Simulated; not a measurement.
## LiFeN with antiparallel moments: unfolded bands

Wanted: the spectral function A(k,E) of LiFeN with antiparallel moments along the parent's path.

Program: an electronic-structure code. Level of theory: DFT, r2SCAN, plane-wave PAW, default files, scalar-relativistic. Results are calculated unless marked as measured.

## 1. Starting point

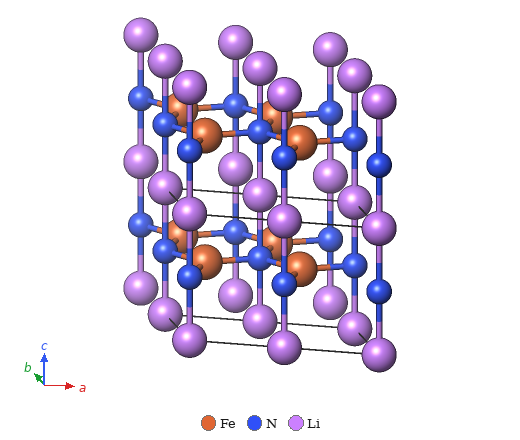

The starting structure, seen slightly off an axis (iron orange, nitrogen blue, lithium purple). 1×2×2 cells are drawn. Some periodic images of atoms are drawn too.

## 2. Unfolding onto the small cell

The supercell folds the bands of 2 small cells together. Projecting each state on the small cell's wave vectors undoes that and gives the initial-state part of what angle-resolved photoemission maps, without matrix elements.

Input file input.yaml:

```yaml
crystal:
  lattice:
    - [6.2012006918, 0.0, 0.0]
    - [-1.5503001729, 2.6851986665, 0.0]
    - [0.0, 0.0, 4.145339]
  atoms:
    - { symbol: Fe, position: [0.1666666666, 0.6666666667, 0.5], spin: 3.0 }
    - { symbol: Fe, position: [0.6666666666, 0.6666666667, 0.5], spin: -3.0 }
    - { symbol: "N", position: [0.0, 0.0, 0.5] }
    - { symbol: "N", position: [0.5, 0.0, 0.5] }
    - { symbol: Li, position: [0.0, 0.0, 0.0] }
    - { symbol: Li, position: [0.5, 0.0, 0.0] }
magnetization:
  spin_polarized: true
kpoints:
  mp_grid: { grid: [10, 10, 8] }
scf:
  occupations: { method: fermi_dirac, width: 0.05 }
  n_extra_bands: 10
hamiltonian:
  xc: r2scan
  pseudopotentials: { kind: paw }
output:
  forces: true
  stress: true
  dos:
    projected: true
    de: 0.05
    e_range: [-30, 12]
    method: { smearing: { sigma: 0.1, scheme: gaussian } }
  eigenstates:
    kpoints:
      - [0.0, 0.0, 0.0]
      - [0.125, 0.0, 0.0]
      - [0.25, 0.0, 0.0]
      - [0.375, 0.0, 0.0]
      - [0.5, 0.0, 0.0]
      - [-0.375, 0.0, 0.0]
      # [... 34 more points ...]
      - [-0.27777833, 0.2777775, 0.5]
      - [-0.333334, 0.333333, 0.5]
    e_range: [-9.0, 4.0]
    unfold: { supercell_matrix: [[2, 0, 0], [0, 1, 0], [0, 0, 1]] }
```

Launch:

```console
dft run input.yaml --threads 4 --pin off --max-ram 6144MiB --backend cpu --events-out ev --progress --plain --runs-dir out
```

Numbers of over 12 decimals in the logs are rounded to 6 here.

Output:

```text
scf.n_extra_bands = 10 over 24 filled bands (N_el = 48.0): the run solves 34 bands
Engine: dft, aarch64-unknown-linux-gnu
Pseudopotentials: kind: paw
Pseudopotential: Fe, paw, valence charge 16, recommended cutoff 500 eV (meta_gga), Fe.paw
Pseudopotential: N, paw, valence charge 5, recommended cutoff 500 eV (meta_gga), N.paw
Pseudopotential: Li, paw, valence charge 3, recommended cutoff 500 eV (meta_gga), Li.paw
Functional definition: r2SCAN
  parameter k0 = 0.174
  parameter k1 = 0.065
  parameter a1 = 4.9479
  exchange = r2scan_x(k0 = k0, k1 = k1, a1 = a1)
  correlation = r2scan_c
Crystal: 6 atoms, lattice volume = 69.026 Å³
Basis set: ecut = 500 eV, 1767 PW (Γ), exchange–correlation on 192×96×128 points (64 copies of the dense FFT grid, shifted against one another)
Bands: 34, of which v1, the nominal top of the filled ones, is band 24 counted from 1 (23 counted from 0)
Symmetry: 4 space group operations
Space group: Pmm2 (ITA 25), of the structure as read, at distance tolerance 4.1e-5 Å
Magnetic group: BNS 25.64 (UNI 162), of the structure as read, at distance tolerance 4.1e-5 Å
k-points: 180 of 800 (time reversal used)
Non-local potential: Fe, projectors of the file, l = 0: 3, l = 1: 2, l = 2: 3, l = 3: 1
Non-local potential: N, projectors of the file, l = 0: 2, l = 1: 2, l = 2: 1
Non-local potential: Li, projectors of the file, l = 0: 3, l = 1: 2, l = 2: 1
PAW form: soft (Blöchl's): semilocal exchange-correlation on the pseudo side does not see the compensation charge
PAW frozen core: Fe, regenerated for the run's functional (the file was generated under x = pbe(κ = 0.804, μ = 0.219515), c = pbe(β = 0.066725))
PAW frozen core: N, regenerated for the run's functional (the file was generated under x = pbe(κ = 0.804, μ = 0.219515), c = pbe(β = 0.066725))
PAW one-centre angular grid: Fe, 590 points (default); XC on 160 Gauss nodes
PAW one-centre angular grid: N, 302 points (default); XC on 160 Gauss nodes
PAW one-centre angular grid: Li, 302 points (default); XC on 327 of its mesh's 2665 points in the sphere
Initial density: superposition of atomic densities (chi_scale 0.1, normalization cell, long waves kept (reshape's long-wave potential 0.04 eV rms))
Starting moments: Σ|m| = 6 μB on 2 of 6 sites
Starting magnetic order: antiferromagnet; a translation exchanges its spin sublattices: spin-degenerate at every k-point
Initial wavefunctions: pseudopotential atomic-orbital guess
Functional: x = r2scan, c = r2scan; τ floored in thin density (d = 2e-4 eV/Å³)
SCF iter   1: F=—  HF=-10150.991204 eV  |F-HF|=—  |Δ(HF+E_count)|=         —  Δρ=4.69e-2 (↑4.69e-2 ↓4.69e-2)  dr2=2.83e0  dr2_τ=1.57e-1  dr2_m=7.98e-1  M=0.000 μB ∫|m|=6.498 μB  β_m=0.30  ethr=3.10e-3  ⟨swp⟩=5.2  Hψ=21939  notcnv=0  defer=46
Mixer restart at iter 1: flushing history
preconditioner: auto → Kerker (q_TF=auto, 2.568 Å⁻¹)  [metal: Δε(μ)=0.002 eV  Ē_g=10.364 eV  σ=0.050 eV  W_gap=0.01  n_scr=20 (ndim 8)  ℏωp=23.6 eV  f_vac=0.000  D(μ)=2.88/eV (n_scr^D=20)]
spin=Collinear: Kerker preconditioning applied to the charge; magnetization (m = ρ↑ − ρ↓) channel mixes plain (no charge-response kernel on spin).
SCF iter   2: F=—  HF=-10151.319316 eV  |F-HF|=—  |Δ(HF+E_count)|=   3.28e-1  Δρ=3.36e-2 (↑3.36e-2 ↓3.36e-2)  dr2=1.23e0  dr2_τ=1.75e-2  dr2_m=4.16e-1  M=0.000 μB ∫|m|=6.470 μB  β_m=0.30  ethr=3.10e-3  ⟨swp⟩=2.0  Hψ=9515  notcnv=0  defer=516  κ⁻¹=1.0e0(r=1)
SCF iter   3: F=—  HF=-10152.050324 eV  |F-HF|=—  |Δ(HF+E_count)|=   7.31e-1  Δρ=1.91e-2 (↑1.91e-2 ↓1.91e-2)  dr2=4.81e-1  dr2_τ=6.98e-3  dr2_m=9.54e-2  M=0.000 μB ∫|m|=6.420 μB  β_m=0.30  ethr=2.56e-3  ⟨swp⟩=2.9  Hψ=10179  notcnv=0  defer=516  κ⁻¹=1.2e-1(r=2)
SCF iter   4: F=—  HF=-10152.597627 eV  |F-HF|=—  |Δ(HF+E_count)|=   5.47e-1  Δρ=9.75e-3 (↑9.75e-3 ↓9.75e-3)  dr2=2.09e-1  dr2_τ=1.47e-3  dr2_m=1.34e-2  M=0.000 μB ∫|m|=6.390 μB  β_m=0.30  ethr=1.00e-3  ⟨swp⟩=2.6  Hψ=11190  notcnv=0  defer=534  κ⁻¹=2.4e-2(r=3)
SCF iter   5: F=—  HF=-10152.772597 eV  |F-HF|=—  |Δ(HF+E_count)|=         —  Δρ=7.28e-3 (↑7.28e-3 ↓7.28e-3)  dr2=6.28e-2  dr2_τ=6.12e-4  dr2_m=2.32e-2  M=0.000 μB ∫|m|=6.292 μB  β_m=0.30  ethr=4.36e-4  ⟨swp⟩=2.2  Hψ=9571  notcnv=0  defer=533
Mixer restart at iter 5: flushing history
SCF iter   6: F=—  HF=-10152.776216 eV  |F-HF|=—  |Δ(HF+E_count)|=   3.62e-3  Δρ=5.59e-3 (↑5.59e-3 ↓5.59e-3)  dr2=4.69e-2  dr2_τ=2.99e-4  dr2_m=1.27e-2  M=0.000 μB ∫|m|=6.288 μB  β_m=0.30  ethr=1.31e-4  ⟨swp⟩=2.0  Hψ=8664  notcnv=0  defer=518  κ⁻¹=1.0e0(r=1)
SCF iter   7: F=—  HF=-10152.789964 eV  |F-HF|=—  |Δ(HF+E_count)|=   1.37e-2  Δρ=1.70e-3 (↑1.70e-3 ↓1.70e-3)  dr2=5.84e-3  dr2_τ=3.58e-5  dr2_m=7.64e-4  M=0.000 μB ∫|m|=6.273 μB  β_m=0.30  ethr=9.77e-5  ⟨swp⟩=2.1  Hψ=9536  notcnv=0  defer=519  κ⁻¹=5.5e-3(r=2)
SCF iter   8: F=—  HF=-10152.791376 eV  |F-HF|=—  |Δ(HF+E_count)|=   1.41e-3  Δρ=1.34e-3 (↑1.34e-3 ↓1.34e-3)  dr2=3.81e-3  dr2_τ=3.79e-5  dr2_m=3.66e-4  M=0.000 μB ∫|m|=6.276 μB  β_m=0.30  ethr=1.22e-5  ⟨swp⟩=1.0  Hψ=6125  notcnv=0  defer=519  κ⁻¹=3.5e-3(r=3)
SCF iter   9: F=—  HF=-10152.793354 eV  |F-HF|=—  |Δ(HF+E_count)|=   1.98e-3  Δρ=5.18e-4 (↑5.18e-4 ↓5.18e-4)  dr2=4.88e-4  dr2_τ=4.85e-6  dr2_m=4.01e-5  M=0.000 μB ∫|m|=6.282 μB  β_m=0.30  ethr=7.94e-6  ⟨swp⟩=2.0  Hψ=9477  notcnv=0  defer=519  κ⁻¹=3.9e-4(r=4)
SCF iter  10: F=—  HF=-10152.793555 eV  |F-HF|=—  |Δ(HF+E_count)|=   2.01e-4  Δρ=3.21e-4 (↑3.21e-4 ↓3.21e-4)  dr2=1.96e-4  dr2_τ=1.39e-6  dr2_m=1.33e-5  M=0.000 μB ∫|m|=6.285 μB  β_m=0.30  ethr=1.02e-6  ⟨swp⟩=2.3  Hψ=8430  notcnv=0  defer=519  κ⁻¹=1.9e-4(r=5)
SCF iter  11: F=—  HF=-10152.793669 eV  |F-HF|=—  |Δ(HF+E_count)|=   1.14e-4  Δρ=1.79e-4 (↑1.79e-4 ↓1.79e-4)  dr2=4.65e-5  dr2_τ=4.08e-7  dr2_m=1.37e-6  M=0.000 μB ∫|m|=6.286 μB  β_m=0.30  ethr=4.09e-7  ⟨swp⟩=2.0  Hψ=8252  notcnv=0  defer=519  κ⁻¹=1.4e-4(r=6)
SCF iter  12: F=—  HF=-10152.793720 eV  |F-HF|=—  |Δ(HF+E_count)|=   5.05e-5  Δρ=1.07e-4 (↑1.07e-4 ↓1.07e-4)  dr2=1.95e-5  dr2_τ=2.41e-7  dr2_m=6.39e-7  M=0.000 μB ∫|m|=6.286 μB  β_m=0.30  ethr=9.68e-8  ⟨swp⟩=2.0  Hψ=7985  notcnv=0  defer=519  κ⁻¹=1.8e-5(r=7)
SCF iter  13: F=—  HF=-10152.793726 eV  |F-HF|=—  |Δ(HF+E_count)|=   6.28e-6  Δρ=3.09e-5 (↑3.09e-5 ↓3.09e-5)  dr2=1.82e-6  dr2_τ=1.17e-8  dr2_m=1.03e-7  M=0.000 μB ∫|m|=6.285 μB  β_m=0.30  ethr=4.07e-8  ⟨swp⟩=2.0  Hψ=8307  notcnv=0  defer=519  κ⁻¹=3.7e-6(r=8)
SCF iter  14: F=—  HF=-10152.793728 eV  |F-HF|=—  |Δ(HF+E_count)|=   2.33e-6  Δρ=2.68e-5 (↑2.68e-5 ↓2.68e-5)  dr2=1.34e-6  dr2_τ=1.12e-8  dr2_m=2.28e-8  M=0.000 μB ∫|m|=6.285 μB  β_m=0.30  ethr=3.79e-9  ⟨swp⟩=2.0  Hψ=8323  notcnv=0  defer=519  κ⁻¹=2.1e-6(r=8)
SCF iter  15: F=—  HF=-10152.793730 eV  |F-HF|=—  |Δ(HF+E_count)|=   1.95e-6  Δρ=8.59e-6 (↑8.59e-6 ↓8.59e-6)  dr2=9.39e-8  dr2_τ=8.01e-10  dr2_m=1.73e-8  M=0.000 μB ∫|m|=6.285 μB  β_m=0.30  ethr=2.78e-9  ⟨swp⟩=2.0  Hψ=10510  notcnv=0  defer=519  κ⁻¹=9.4e-7(r=8)
SCF iter  16: F=—  HF=-10152.793730 eV  |F-HF|=—  |Δ(HF+E_count)|=   5.85e-8  Δρ=5.49e-6 (↑5.49e-6 ↓5.49e-6)  dr2=2.38e-8  dr2_τ=4.32e-10  dr2_m=8.94e-9  M=0.000 μB ∫|m|=6.285 μB  β_m=0.30  ethr=1.96e-10  ⟨swp⟩=2.0  Hψ=8194  notcnv=0  defer=519  κ⁻¹=8.2e-7(r=8)
SCF iter  17: F=—  HF=-10152.793731 eV  |F-HF|=—  |Δ(HF+E_count)|=   4.46e-8  Δρ=4.06e-6 (↑4.06e-6 ↓4.06e-6)  dr2=2.15e-8  dr2_τ=3.15e-10  dr2_m=2.30e-9  M=0.000 μB ∫|m|=6.285 μB  β_m=0.30  ethr=4.95e-11  ⟨swp⟩=2.0  Hψ=10530  notcnv=0  defer=519  κ⁻¹=2.8e-6(r=8)
SCF iter  18: F=-10152.793731 eV  HF=-10152.793731 eV  |F-HF|=1.11e-8  |Δ(HF+E_count)|=   3.92e-8  Δρ=4.83e-6 (↑4.83e-6 ↓4.83e-6)  dr2=4.46e-8  dr2_τ=3.37e-10  dr2_m=4.76e-10  M=0.000 μB ∫|m|=6.285 μB  ethr=4.47e-11  ⟨swp⟩=8.1  Hψ=25019  notcnv=0
SCF 1 converged in 18 iterations: F = -10152.793731 eV  dr2 = 4.46e-8
  greatest PAW one-centre occupation: 1.005 electrons in one spin orbital (limit 2), on the Fe atom at site 1 (counted from 0), in its partial waves of l = 1
this state was not tested for a lower state beside it, because the mixer in use, unlike msr1, does not test its closes by its own steps (another_mixer; see scf.mixing.algorithm and scf.lower_state_search)
NSCF: frozen V_eff on 42 k-points
SCF converged after 18 iterations
Magnetization: 0.0000 μB (24.0000 up, 24.0000 down)
Absolute magnetization: 6.2873 μB (∫|ρ↑−ρ↓|, with the PAW one-centre terms)
Spin contamination: 2.9792 ħ² per cell (⟨S²⟩ above its minimum at these occupations)
Per-site moments (μB) at R_I (Å): [(2.517158, 0.738430), (-2.517158, 0.738430), (0.018823, 0.738430), (-0.018823, 0.738430), (-0.00778655, 0.85497616875), (0.00778655, 0.85497616875)]
Free energy (F): -10152.793731 eV
Harris-Foulkes:  -10152.793731 eV  (|F-HF|=1.11e-8)
Internal energy: -10152.778687 eV  (E = F + TS)
E sigma→0 (E₀):  -10152.786209 eV
Entropy (-TS):   -0.015044 eV (-2.507 meV/atom)
Fermi energy:    9.395211 eV
--- Per-component energies (eV) ---
  E_band       = -946.770595
  E_kinetic    = 1007.544924
  E_local      = -7354.848079  (includes V_loc(G=0)·N_el)
  E_nonlocal   = 471.716323
  E_hartree    = 3069.599389
  E_xc         = -366.513402
  E_vxc        = -535.532183  (∫ρ·V_xc dr)
  E_paw        = -3058.323008  (= ΣΔE_a)
  E_vpaw       = -711.037423  (= ΣTr[D̂ρ^β])
  E_aug_tail   = 0.000307  (compensation charges beyond the density's cutoff)
  E_vtau       = 36.206969  (kinetic-family band-sum trace: ∫τ·v_τ [+ j·A + Jᵃ·Aᵃ] dr)
  E_ewald      = -3921.317061
  E_core_change = -0.638079  (= ΣΔE_core)
  E_smearing   = -0.015044  (= −TS)
  E_closure    = 0.000000  (closes the sum)
  Σ components = -10152.793731   (vs F -10152.793731, Δ=0.00e0)
--- Forces (eV/Å), atoms counted from 1 ---
  atom   1  Fe     0.71949949     0.41540323     0.00000000
  atom   2  Fe     0.71949949     0.41540323     0.00000000
  atom   3  N     -0.71484530    -0.41271613    -0.00000000
  atom   4  N     -0.71484530    -0.41271613    -0.00000000
  atom   5  Li    -0.00463588    -0.00267652    -0.00000000
  atom   6  Li    -0.00463588    -0.00267652    -0.00000000
  max |Σ_I F_I| component: 3.66e-5 eV/Å
--- Stress (GPa, compression-positive) ---
       20.750174      -2.871814       0.000000
       -2.871814      24.066259      -0.000000
        0.000000      -0.000000      -0.869870
  P = ⅓ Tr σ = 14.6489 GPa (146.489 kbar)
--- Band table (eV; the first three rows and the last of 360) ---
  k-point 0 ↑: bands = [... 20 lower, 6.5623, 6.9260, 7.6658, 9.1574, 10.0367, 10.8512, 11.0936, 13.2893, ... 6 higher]
  k-point 1 ↑: bands = [... 20 lower, 6.7000, 6.9542, 7.6851, 9.1672, 10.0170, 10.7141, 11.1518, 13.0401, ... 6 higher]
  k-point 2 ↑: bands = [... 20 lower, 6.8795, 7.2251, 7.7548, 9.1916, 9.9690, 10.2802, 11.2837, 12.2775, ... 6 higher]
  k-point 179 ↓: bands = [... 20 lower, 6.6903, 7.2238, 7.3259, 8.7676, 8.9625, 10.3138, 10.4133, 10.5083, ... 6 higher]
```

It took 1.8 min on 4 threads of Arm Neoverse N1, shared host; peak memory 0.99 GiB.

Reading the cycles: dr2 is the Hartree energy of the density residual (eV), the measure of convergence; HF is the Harris–Foulkes estimate of the energy, which meets the free energy F at convergence.

This step gave:

```
free energy                                    : -10152.7937 eV
energy at zero smearing                        : -10152.7862 eV
smearing term TS                               : 0.01504 eV
Fermi energy                                   : 9.395 eV
absolute magnetization                         : 6.287 μB
site moments                                   : 2.517, -2.517, 0.01882, -0.01882, -0.007787, 0.007787 μB
symmetry operations                            : 4
pressure                                       : 14.65 GPa
zero of energy                                 : Fermi level
share of occupied states in no projected shell : 0.0184 of the occupied states in the window
DOS at the Fermi level                         : 1.832 states/eV/cell
```

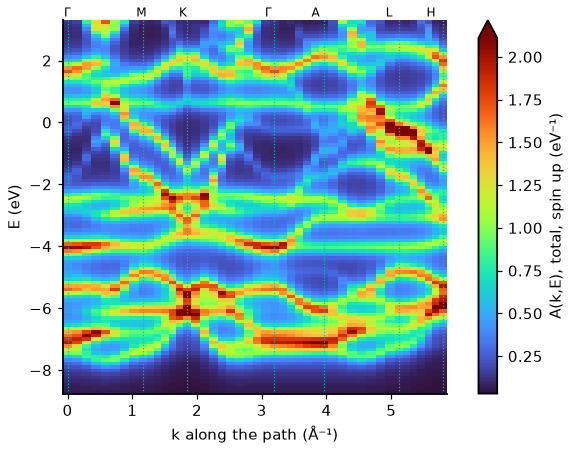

A(k,E), total, spin up over k along the path and E. Zero: Fermi level.

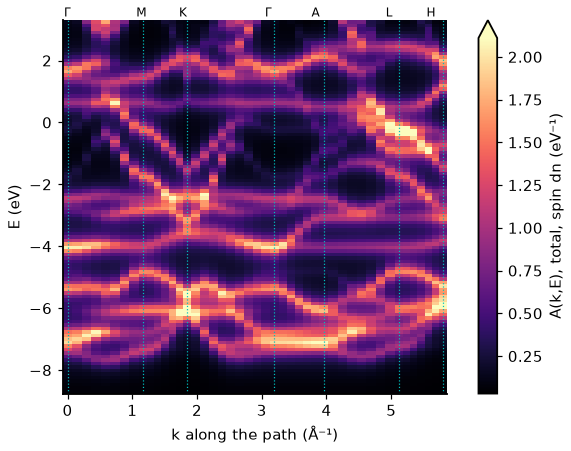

A(k,E), total, spin dn over k along the path and E. Zero: Fermi level.

Peaks of A(k,E) at the labelled points: for each region the eleven nearest the zero at most, each over 6 % of that point's highest, and the highest may be left out; weight and spread sum the levels within three half widths or 0.3 eV, so near peaks share levels. Peaks of the spectral function, the first 40 of 60 rows:

```
point  weight on  E (eV)  A (1/eV)  weight near the peak  rms spread of levels (eV)
    Γ      total   -7.08     3.954                  3.75                      0.207
    Γ      total   -6.04     0.843                  0.17                          0
    Γ      total   -5.36     3.415                 2.146                      0.136
    Γ      total   -4.04     4.095                 2.595                      0.046
    Γ      total   -2.48     2.273                  1.65                      0.156
    Γ      total   -1.76     0.565                 0.201                          0
    Γ      total   -0.22     0.537                 0.225                          0
    Γ      total    0.64      1.87                 1.043                          0
    Γ      total    1.68     3.519                 2.489                      0.102
    M      total   -7.36     2.393                  2.25                      0.272
    M      total    -6.8     1.812                  2.25                      0.272
    M      total   -6.06     3.182                  1.83                          0
    M      total   -4.84     3.215                 1.854                       0.04
    M      total      -4     2.471                 1.405                      0.042
    M      total   -2.82     3.057                  2.35                       0.17
    M      total   -1.74     3.133                 1.799                          0
    M      total   -0.24     3.028                 1.775                          0
    M      total    0.64     1.847                 0.957                          0
    M      total    1.46     2.482                 1.511                      0.058
    K      total   -6.08     5.087                 6.098                      0.296
    K      total   -5.54     4.815                 4.958                       0.26
    K      total   -3.52     3.283                  3.36                      0.207
    K      total   -3.16     3.499                  3.36                      0.207
    K      total    -2.4      3.31                  2.16                      0.092
    K      total   -1.54     2.208                 1.197                          0
    K      total    0.72     1.314                 0.711                          0
    K      total     1.6     1.696                 2.419                      0.247
    K      total    2.06     2.584                 2.419                      0.247
    A      total   -6.72     2.555                 3.747                      0.212
    A      total   -6.06     3.702                 2.169                      0.031
    A      total    -4.8     0.532                 0.159                          0
    A      total   -4.02     1.707                 0.944                          0
    A      total   -3.06       2.2                 2.342                      0.292
    A      total    -2.5     2.191                 2.342                      0.292
    A      total   -1.72     1.085                 0.507                          0
    A      total   -0.92     1.095                 0.864                      0.266
    A      total   -0.34     0.974                  1.09                      0.324
    A      total     0.5     1.827                 1.051                          0
    A      total    2.14     3.152                 2.322                      0.133
    L      total   -6.66     2.307                 2.693                      0.413
```

The DOS has structure finer than the step of the table below, so its rows give means over 2 eV, whole bins alone (the curve runs from -19.2 to 6.72 eV). Peaks (eV: height): total -16.3: 6.45, -7.2: 6.60, -6.3: 7.86, -5.7: 8.19; Fe 3d -6.3: 3.65, -3.9: 3.36, -2.3: 3.73, 0.5: 3.73; N 2p -7.2: 3.35, -6.3: 3.70, -5.7: 4.32, -5.1: 2.78; Li 2s 1.9: 0.954, 2.6: 0.723, 3.0: 0.526, 5.8: 0.545; Fe 4s -17.1: 0.397, -7.2: 0.435, -2.3: 0.319, 6.4: 0.319.

* holds the states left over by the projection beside any projected weight of its own, shared among the starred shells. Table of DOS by E, zero at the Fermi level; means over each step; 7 of 8 lines; values in states/eV/cell:

```
E (eV)  total   Fe 3d     N 2p   Li 2s   Fe 4s   Fe 4p*   Li 2p*
   -18  0.349  0.0232   7.8e-4  0.0220  0.0802   8.7e-4        0
   -16   1.65   0.161  0.00345  0.0520   0.125   0.0128        0
   -14      0       0        0       0       0        0        0
   -12      0       0        0       0       0        0        0
   -10      0       0        0       0       0        0        0
    -8   1.31   0.545    0.648  0.0151  0.0825  0.00692  0.00246
    -6   4.44    1.69     2.46   0.133  0.0858   0.0410   0.0212
    -4   2.19    1.65    0.348  0.0825  0.0796   0.0162   0.0128
    -2   3.23    2.09    0.656   0.132   0.175   0.0616   0.0578
     0   2.41    1.57    0.397   0.113  0.0336    0.125    0.121
     2   3.13    1.57    0.620   0.400  0.0272    0.205    0.202
     4   1.41   0.458    0.350   0.200  0.0472    0.160    0.157
```

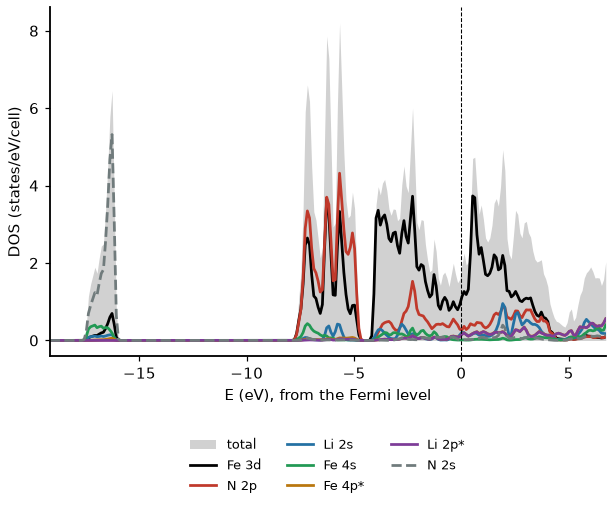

DOS against E.

Sums over each group's atoms; a table of it gives point samples, which can step over narrow peaks. Table of DOS of the group by E, zero at the Fermi level; values in states/eV:

```
E (eV)  Fe1: Fe 3d  N3: N 2p  Li5: Li 2s  Fe1: Fe 4s  N3: N 2s
 -17.5      0.0216    4.0e-4      0.0226      0.0890     0.210
 -15.0           0         0           0           0         0
 -12.5           0         0           0           0         0
 -10.0           0         0           0           0         0
  -7.5       0.830     0.840      0.0278       0.106    0.0155
  -5.0       0.748      2.09     0.00592      0.0135   0.00790
  -2.5        2.70     0.884       0.212       0.130    0.0389
   0.0        1.07     0.328       0.171      0.0125    0.0205
   2.5        1.20     0.700       0.565      0.0188    0.0725
   5.0      0.0432    0.0237      0.0669      0.0573    0.0278
```

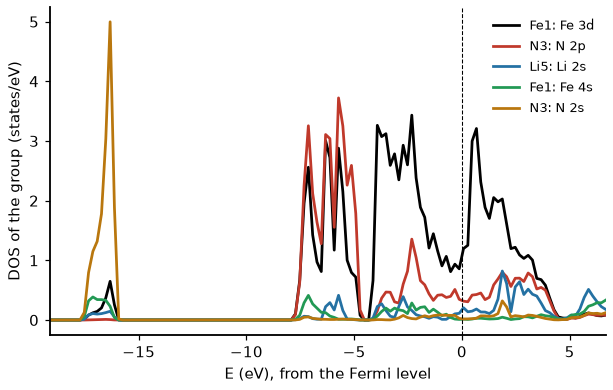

DOS of the group against E.

Simulated valence spectra by photon energy, shown to 13 eV, since a deeper line would dwarf them at some energies; the 100 % can be that line's tail at the edge; this run's widths, added to any smearing of the DOS itself: Gaussian 0.45 eV, Lorentzian 0.05 eV plus 0.05 an eV of depth. Intensity against binding energy, zero at the Fermi level; values in % of the maximum within 13 eV:

```
binding energy (eV)  100 eV  150 eV  1486.7 eV  5414.7 eV
                  0    18.5    18.5       18.7       17.1
                  2    80.2    80.0       81.4       88.9
                  4    63.9    64.6       63.3       53.9
                  6    82.1    78.7       73.0       62.4
                  8    10.6    10.2       10.3       12.6
                 10    1.28    1.24       1.56       2.46
                 12   0.748   0.753       1.45       3.15
```

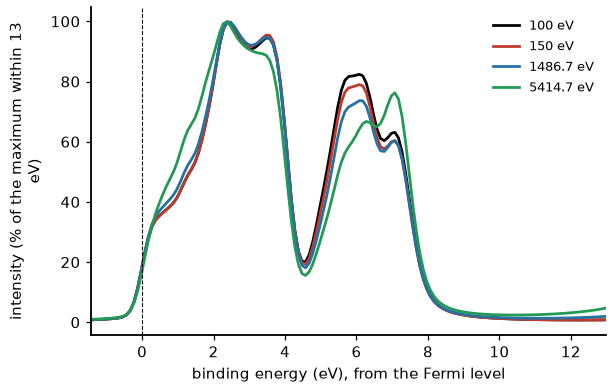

Intensity, plotted against binding energy.

(Part 1 of 2 ends here.)

[Logs are printed without paths, hosts, clocks, repeated set-up lines and the standing remarks that a program may print on its own settings, such as how far it seeks lower states.]

[Hosts, paths, dates, database ids (printed as entryN), source tags and the programs' standing remarks are cut or masked in the printed files.]

[Maps of the electrostatic potential energy from the program leave out the sawtooth potential of an applied field or a dipole correction, so their vacuum need not be flat; work functions include it.]
